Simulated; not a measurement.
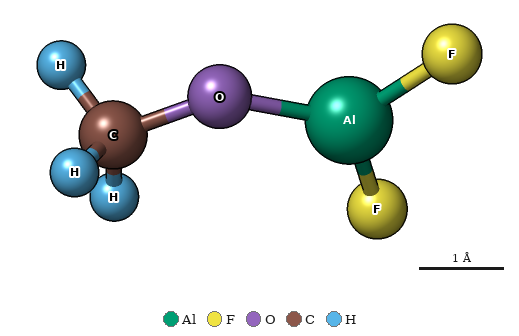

Fig. 1: The structure (ball-and-stick view, seen at a tilt). Sticks mark near contacts.

# Single-point calculation, with input and output: CH3AlF2O

The run: single-point calculation of CH3AlF2O. Method and program: RKS PBE-D4/def2-TZVPP.

The geometry comes from this level: PBE0-D4/def2-TZVP.

## Input file
```yaml
crystal:
  periodic: [false, false, false]
  atoms:
    - {symbol: Al, position_ang: [-1.174348, 0.448620, -0.283228]}
    - {symbol: F, position_ang: [-1.464607, -0.371521, -1.671696]}
    - {symbol: F, position_ang: [-2.448420, 1.056051, 0.539866]}
    - {symbol: O, position_ang: [0.364316, 0.675265, 0.301358]}
    - {symbol: C, position_ang: [1.666053, 0.333998, -0.090109]}
    - {symbol: H, position_ang: [2.260518, 1.242145, -0.224917]}
    - {symbol: H, position_ang: [2.139134, -0.270112, 0.689322]}
    - {symbol: H, position_ang: [1.686552, -0.233725, -1.026429]}
basis:
  gaussian: {orbitals: def2-TZVPP}
hamiltonian: {xc: pbe, dispersion: d4}
```

Run as:
```bash
dft run in.yaml --threads 4 --pin off --events-out ev --progress --plain --max-ram 9574MiB
```

## The program's output
```
Functional definition: PBE
  name "PBE"
  cite "Perdew, Burke & Ernzerhof, Phys. Rev. Lett. 77, 3865 (1996) doi:10.1103/PhysRevLett.77.3865"
  parent pbe
  parameter kappa = 0.804
  parameter beta = 0.06672455060314922
  exchange = pbe_x(kappa = kappa, mu = beta*pi^2/3)
  correlation = pbe_c(beta = beta)
1089 factors; their error is unknown
mean field evaluation 1: about -15147.7206 eV, gradient 8.7e1 eV
mean field evaluation 2: about -15089.0344 eV, gradient 1.9e2 eV
mean field evaluation 4: about -15159.9879 eV, gradient 1.7e1 eV
mean field evaluation 8: about -15160.3779 eV, gradient 1.1e-1 eV
mean field evaluation 16: about -15160.3627 eV, gradient 4.6e-4 eV
mean field -15160.36267005 eV, -557.1330520615 hartree, gradient 7.9e-5 eV, S^2 0.000000; 0 other end points of the search recorded, 0 dependent functions left out
reference -15160.36271727 eV, -557.1330537967 hartree; 24, 24 occupied and 184, 184 virtual orbitals, 1089 factors
Total energy: -15160.48942528 eV, -557.1377102301 hartree
```

## Summary

```tsv
quantity	value
outcome	converged
total energy	−15160.4894 eV
mean-field energy	−15160.3627 eV
dispersion energy	−0.1267 eV
SCF solution under orbital rotations	stable
hardware	4 threads of Arm Neoverse N1, 23 GiB of memory available, shared host
wall time	2 s (CPU time 7.4 s)
peak memory	0.53 GiB
```
